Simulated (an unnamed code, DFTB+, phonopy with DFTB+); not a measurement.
# CdF2 (Fm-3m): a ladder of cost for phonons

What does a cheap method lose on the vibrations of CdF2 (Fm-3m)?

Method: DFT LDA, scalar-relativistic, plane waves, PAW (first level), in the unnamed code.

### Step 1. Starting point

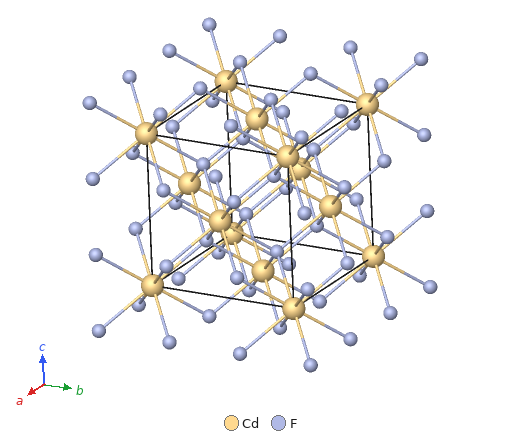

The cell as given, slightly off an axis (cadmium orange, fluorine light blue). This picture shows the conventional cell, with its axes. Some periodic images of atoms are drawn too.

### Step 2. A first look

A cheap run with smearing and empty bands tells whether the crystal has a gap, which sets the smearing width and the k meshes later on.

File input.yaml:

```yaml
crystal:
  lattice:
    - [-2.694, 0.0, 2.694]
    - [0.0, 2.694, 2.694]
    - [-2.694, 2.694, 0.0]
  atoms:
    - { symbol: Cd, position: [0.0, 0.0, 0.0] }
    - { symbol: F, position: [0.75, 0.75, 0.75] }
    - { symbol: F, position: [0.25, 0.25, 0.25] }
kpoints:
  mp_grid: { grid: [6, 6, 6] }
hamiltonian:
  xc: lda
scf:
  occupations: { method: gaussian, width: 0.1 }
output:
  forces: true
  stress: true
  eigenvalues: true
```

The run is started by

```bash
dft run input.yaml --threads 2 --pin off --max-ram 5120MiB --backend cpu --events-out ev --progress --plain --runs-dir out
```

Numbers of over 12 decimals in the logs are rounded to 6 here.

Log:

```text
Engine: dft, x86_64-unknown-linux-gnu
Pseudopotentials: kind: paw
Pseudopotential: Cd, paw, valence charge 20, recommended cutoff 420 eV (normal), Cd.paw
Pseudopotential: F, paw, valence charge 7, recommended cutoff 420 eV (normal), F.paw
Functional definition: SPW92
  exchange = slater_x
  correlation = pw_c
Crystal: 3 atoms, lattice volume = 39.104 Å³
Basis set: ecut = 420 eV, 749 PW (Γ)
Bands: 21, of which v1, the nominal top of the filled ones, is band 17 counted from 1 (16 counted from 0)
Symmetry: 48 space group operations
Space group: Fm-3m (ITA 225), of the structure as read, at distance tolerance 3.4e-5 Å
k-points: 16 of 216
Non-local potential: Cd, projectors of the file, l = 0: 3, l = 1: 2, l = 2: 2, l = 3: 1
Non-local potential: F, projectors of the file, l = 0: 2, l = 1: 2, l = 2: 1
PAW form: soft (Blöchl's): semilocal exchange-correlation on the pseudo side does not see the compensation charge
[...]
E_core_change = 0.993072  (= ΣΔE_core)
  E_smearing   = -0.000000  (= −TS)
  E_closure    = -0.000000  (closes the sum)
  Σ components = -9706.315461   (vs F -9706.315461, Δ=0.00e0)
--- Forces (eV/Å), atoms counted from 1 ---
  atom   1  Cd     0.00000000     0.00000000    -0.00000000
  atom   2  F      0.00000000     0.00000000     0.00000000
  atom   3  F     -0.00000000    -0.00000000    -0.00000000
  max |Σ_I F_I| component: 3.47e-18 eV/Å
--- Stress (GPa, compression-positive) ---
       -5.703792       0.000000       0.000000
        0.000000      -5.703792       0.000000
        0.000000      -0.000000      -5.703792
  P = ⅓ Tr σ = -5.7038 GPa (-57.038 kbar)
--- Band table (eV; the first three rows and the last of 16) ---
  k-point 0: bands = [... 13 lower, 4.9861, 5.5244, 5.5244, 5.5244, 8.8109, 18.3132, 18.3132, 18.3132]
  k-point 1: bands = [... 13 lower, 4.8061, 5.2610, 5.5369, 5.5369, 9.8027, 17.1987, 18.7180, 18.7180]
  k-point 2: bands = [... 13 lower, 4.3653, 4.3653, 5.5875, 5.5875, 11.6885, 15.7171, 19.6235, 19.6236]
  k-point 15: bands = [... 13 lower, 3.7447, 5.1423, 5.3924, 5.9800, 13.7955, 16.3736, 17.1542, 18.5078]
[key lines of the parts left out:]
SCF converged after 6 iterations
Free energy (F): -9706.315461 eV
Fermi energy:    7.399790 eV
```

Wall time 0.24 s (2 threads of AMD EPYC 9R45, shared host); peak memory 0.34 GiB; 0.38 s of CPU time.

Numbers from this step:

```yaml
pressure: -5.704 GPa
gap_on_the_k_mesh: 2.831 eV
volume_per_atom: 13.03 Å³
```

A gap of 2.8 eV opens on this mesh, so the crystal is taken as an insulator; the start stands at -5.7 GPa.

### Step 3. Relaxation

Harmonic phonons need atoms free of forces, and the cell at zero pressure is wanted, so the reference level first brings cell and atoms to rest.

input.yaml, the sections that differ from step 2:

```yaml
scf:
  occupations: { method: gaussian, width: 0.02 }
output:
  forces: true
  stress: true
  eigenvalues: true
  write_density: true
  write_potential: true
  elf: true
  volumetric_format: npy
relax:
  adjacent_minimum: "off"
  f_tol: 0.005
  max_steps: 80
  cell: { stress_tol: 0.05 }
# crystal, kpoints, hamiltonian: as in step 2
```

Log:

```text
[...]
Crystal: 3 atoms, lattice volume = 39.104 Å³
Basis set: ecut = 420 eV, 749 PW (Γ)
Bands: 21, of which v1, the nominal top of the filled ones, is band 17 counted from 1 (16 counted from 0)
Symmetry: 48 space group operations
[...]
k-points: 16 of 216
[...]
SCF iter   1: F=—  HF=-9706.362165 eV  |F-HF|=—  |Δ(HF+E_count)|=         —  Δρ=2.36e-2  dr2=1.56e-1  ethr=1.77e-3  ⟨swp⟩=5.1  Hψ=1394  notcnv=0
[...]
SCF iter   6: F=-9706.315461 eV  HF=-9706.315461 eV  |F-HF|=4.64e-10  |Δ(HF+E_count)|=   6.94e-9  Δρ=4.04e-6  dr2=2.87e-9  ethr=2.94e-10  ⟨swp⟩=7.4  Hψ=1919  notcnv=0
SCF 1 converged in 6 iterations: F = -9706.315461 eV  dr2 = 2.87e-9
[...]
relax step   1: F+E_penalty+E_count = -9706.31546128 eV  Δ(F+E_penalty+E_count) = +0.000e0 eV  max|allowed force component| = 4.626e-18 eV/Å  Δτ_max = 0.0000 Å  P = -5.704 GPa  Ω = 39.104 Å³  (6 SCF iters, dr2 threshold 1.00e-7 eV, accepted)
[...]
relax step   2: F+E_penalty+E_count = -9706.35984193 eV  Δ(F+E_penalty+E_count) = -4.438e-2 eV  max|allowed force component| = 2.486e-17 eV/Å  Δτ_max = 0.0000 Å  P = +0.195 GPa  Ω = 37.229 Å³  energy of the carried Pulay correction = +1.068e-2 eV  (6 SCF iters, dr2 threshold 3.00e-7 eV, accepted)
[...]
relax step   4: F+E_penalty+E_count = -9706.35161307 eV  Δ(F+E_penalty+E_count) = +7.917e-3 eV  max|allowed force component| = 2.332e-17 eV/Å  Δτ_max = 0.0000 Å  P = -0.417 GPa  Ω = 37.288 Å³  stress off target by 4.17e-1 GPa  SCF on the basis re-selected at this cell (its energy is not comparable with the rows above)  (6 SCF iters)
[...]
relax step   6: F+E_penalty+E_count = -9706.35179094 eV  Δ(F+E_penalty+E_count) = +6.532e-4 eV  max|allowed force component| = 2.120e-17 eV/Å  Δτ_max = 0.0000 Å  P = -0.018 GPa  Ω = 37.170 Å³  stress off target by 1.83e-2 GPa  SCF on the basis re-selected at this cell (its energy is not comparable with the rows above)  (4 SCF iters)
[...]
SCF converged after 4 iterations
Free energy (F): -9706.351791 eV
[...]
Internal energy: -9706.351791 eV  (E = F + TS)
E sigma→0 (E₀):  -9706.351791 eV
Fermi energy:    8.292855 eV
[...]
--- Stress (GPa, compression-positive) ---
       -0.018257       0.000000       0.000000
        0.000000      -0.018257      -0.000000
       -0.000000      -0.000000      -0.018257
  P = ⅓ Tr σ = -0.0183 GPa (-0.183 kbar)
--- Band table (eV; the first three rows and the last of 16) ---
  k-point 0: bands = [... 13 lower, 5.6527, 6.4013, 6.4013, 6.4013, 9.7993, 19.3441, 19.3441, 19.3441]
  k-point 1: bands = [... 13 lower, 5.4831, 6.0905, 6.3925, 6.3925, 10.8223, 18.2215, 19.7885, 19.7885]
  k-point 2: bands = [... 13 lower, 5.0101, 5.0829, 6.4316, 6.4316, 12.7877, 16.7262, 20.7965, 20.7965]
  k-point 15: bands = [... 13 lower, 4.4010, 5.8933, 6.0855, 6.7861, 15.0224, 17.5045, 18.0819, 19.7172]
--- Relaxed structure (4 steps of the walk, 4 accepted, 2 SCFs on fresh bases) ---
  F+E_penalty+E_count = -9706.35179094 eV   max|allowed force component| = 2.120e-17 eV/Å   (the final SCF, on the basis selected at the relaxed cell)
  cell:  # Å, volume = 37.1702 Å³
    - [-2.648835, 0, 2.648835]
    - [0, 2.648835, 2.648835]
    - [-2.648835, 2.648835, 0]
  atoms:
    - { symbol: Cd, position: [0, 0, 0] }
    - { symbol: F, position: [0.75, 0.75, 0.75] }
    - { symbol: F, position: [0.25, 0.25, 0.25] }
```

The job ended after 1.2 s (2 threads; peak memory 0.36 GiB).

Step by step:

```
step  energy less that of the first step (eV)  largest force component (eV/Å)  pressure (GPa)  volume (Å³)
   1                                   0.0000                          0.0000           -5.70        39.10
   2                                  -0.0444                          0.0000            0.20        37.23
   3                                  -0.0441                          0.0000           -0.01        37.29
  4*                                  -0.0362                          0.0000           -0.42        37.29
   5                                  -0.0370                          0.0000            0.00        37.17
  6*                                  -0.0363                          0.0000           -0.02        37.17
```

Relaxation steps marked * repeat the geometry before them on a plane-wave basis chosen anew for their cell, so energy and pressure can jump there.

Forces are held to the 48 operations that the run works with; a distortion that breaks them can't arise in this run.

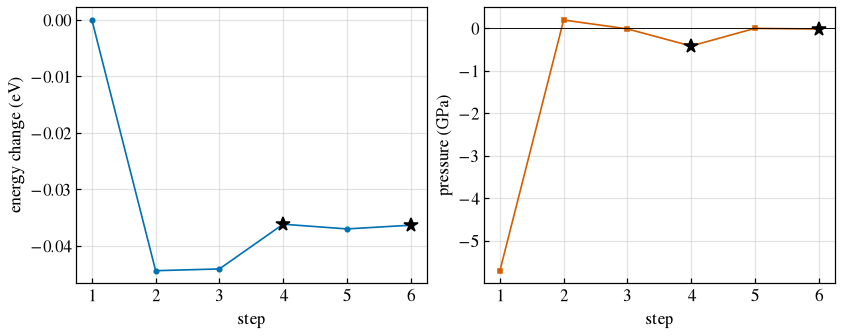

Energy and pressure along the relaxation. Stars mark steps on a basis chosen anew.

```
conventional cell, symmetrised  before  after  change
                         a (Å)   5.388  5.298  -1.7 %
                         b (Å)   5.388  5.298  -1.7 %
                         c (Å)   5.388  5.298  -1.7 %
              volume (Å³/atom)   13.03  12.39  -4.9 %
```

The relaxed structure:

```
Cd F
1.0
    -2.64884    0.00000    2.64884
     0.00000    2.64884    2.64884
    -2.64884    2.64884    0.00000
Cd F
1 2
Direct
  0.00000 0.00000 0.00000
  0.75000 0.75000 0.75000
  0.25000 0.25000 0.25000
```

Worked out from the results:

```
pressure          : -0.01826 GPa
gap on the k-mesh : 3.013 eV
volume per atom   : 12.39 Å³
```

### Step 4. Tight relaxation

Linear response wants forces and stress near zero, so the relaxation is tightened. Mesh or smearing change with it, which can move the cell a little.

File input.yaml:

```yaml
crystal:
  lattice:
    - [-2.6488351312, 0.0, 2.6488351312]
    - [0.0, 2.6488351312, 2.6488351312]
    - [-2.6488351312, 2.6488351312, 0.0]
  atoms:
    - { symbol: Cd, position: [0.0, 0.0, 0.0] }
    - { symbol: F, position: [0.75, 0.75, 0.75] }
    - { symbol: F, position: [0.25, 0.25, 0.25] }
kpoints:
  mp_grid: { grid: [8, 8, 8] }
hamiltonian:
  xc: lda
scf:
  occupations: { method: fixed }
output:
  forces: true
  stress: true
  eigenvalues: true
relax:
  adjacent_minimum: "off"
  f_tol: 0.001
  max_steps: 60
  cell: { stress_tol: 0.01 }
```

Log:

```text
[...]
Crystal: 3 atoms, lattice volume = 37.170 Å³
Basis set: ecut = 420 eV, 725 PW (Γ)
Bands: 21, of which v1, the nominal top of the filled ones, is band 17 counted from 1 (16 counted from 0)
Symmetry: 48 space group operations
[...]
k-points: 29 of 512
[...]
SCF iter   1: F=—  HF=-9706.395910 eV  |F-HF|=—  |Δ(HF+E_count)|=         —  Δρ=2.36e-2  dr2=1.46e-1  ethr=1.77e-3  ⟨swp⟩=4.1  Hψ=2172  notcnv=0  defer=41
[...]
SCF iter   6: F=-9706.351528 eV  HF=-9706.351528 eV  |F-HF|=1.12e-9  |Δ(HF+E_count)|=   5.98e-9  Δρ=4.22e-6  dr2=3.43e-9  ethr=2.94e-10  ⟨swp⟩=6.0  Hψ=2502  notcnv=0
SCF 1 converged in 6 iterations: F = -9706.351528 eV  dr2 = 3.43e-9
[...]
relax step   1: F+E_penalty+E_count = -9706.35152796 eV  Δ(F+E_penalty+E_count) = +0.000e0 eV  max|allowed force component| = 6.168e-18 eV/Å  Δτ_max = 0.0000 Å  P = -0.020 GPa  Ω = 37.170 Å³  (6 SCF iters, dr2 threshold 1.00e-7 eV, accepted)
[...]
relax step   2: F+E_penalty+E_count = -9706.35155910 eV  Δ(F+E_penalty+E_count) = -3.114e-5 eV  max|allowed force component| = 2.274e-17 eV/Å  Δτ_max = 0.0000 Å  P = -0.001 GPa  Ω = 37.165 Å³  energy of the carried Pulay correction = +3.080e-5 eV  (4 SCF iters, dr2 threshold 9.74e-10 eV, accepted)
[...]
relax step   3: F+E_penalty+E_count = -9706.35155910 eV  Δ(F+E_penalty+E_count) = -1.983e-10 eV  max|allowed force component| = 2.602e-17 eV/Å  Δτ_max = 0.0000 Å  P = -0.002 GPa  Ω = 37.165 Å³  stress off target by 1.93e-3 GPa  SCF on the basis re-selected at this cell (its energy is not comparable with the rows above)  (4 SCF iters)
basis re-selected at this cell: Δ(F+E_penalty+E_count) = -1.983e-10 eV, ΔP = -0.001 GPa vs the last step (what re-selecting the basis moved, of the pressure what is left beyond the Pulay correction that the steps carried, after the strain that the cell walked since its last selection, with what the two solves' SCF thresholds leave and, on support functions, any second-order correction that the steps lacked; it is no  [...]
SCF converged after 4 iterations
Free energy (F): -9706.351559 eV
[...]
Internal energy: -9706.351559 eV  (E = F + TS)
E sigma→0 (E₀):  -9706.351559 eV
Fermi energy:    6.809685 eV
[...]
--- Stress (GPa, compression-positive) ---
       -0.001927      -0.000000       0.000000
        0.000000      -0.001927      -0.000000
        0.000000      -0.000000      -0.001927
  P = ⅓ Tr σ = -0.0019 GPa (-0.019 kbar)
--- Band table (eV; the first three rows and the last of 29) ---
  k-point 0: bands = [... 13 lower, 5.6546, 6.4038, 6.4038, 6.4038, 9.8021, 19.3470, 19.3470, 19.3470]
  k-point 1: bands = [... 13 lower, 5.5612, 6.2497, 6.3949, 6.3949, 10.4165, 18.6200, 19.6036, 19.6036]
  k-point 2: bands = [... 13 lower, 5.2695, 5.6409, 6.4087, 6.4087, 11.7833, 17.4427, 20.2719, 20.2719]
  k-point 28: bands = [... 13 lower, 5.1451, 5.1451, 6.0643, 6.8097, 15.0468, 18.0058, 18.5627, 18.5627]
--- Relaxed structure (2 steps of the walk, 2 accepted, 1 SCFs on fresh bases) ---
[...]
cell:  # Å, volume = 37.1649 Å³
    - [-2.648711, 0, 2.648711]
    - [0, 2.648711, 2.648711]
    - [-2.648711, 2.648711, 0]
  atoms:
    - { symbol: Cd, position: [0, 0, 0] }
    - { symbol: F, position: [0.750000, 0.750000, 0.750000] }
    - { symbol: F, position: [0.25, 0.25, 0.25] }
```

The job ended after 0.79 s (2 threads; peak memory 0.37 GiB; 1.4 s of CPU time).

Little changed from the start: no atom moved by 0.005 Å and no cell edge by 0.1 %.

Numbers from this step:

| Item | Value |
| --- | --- |
| pressure | -0.001927 GPa |
| gap on the k-mesh | 2.992 eV |

The pressure is down to 0.002 GPa, small enough for phonons.

(Part 1 of 4 ends here.)

[Host names and launcher messages were left out of these logs when they were recorded.]

[Logs are printed without paths, hosts, clocks, repeated set-up lines and the standing remarks that a program may print on its own settings, such as how far it seeks lower states.]

[Hosts, paths, dates, database ids (printed as entryN), source tags and the programs' standing remarks are cut or masked in the printed files.]
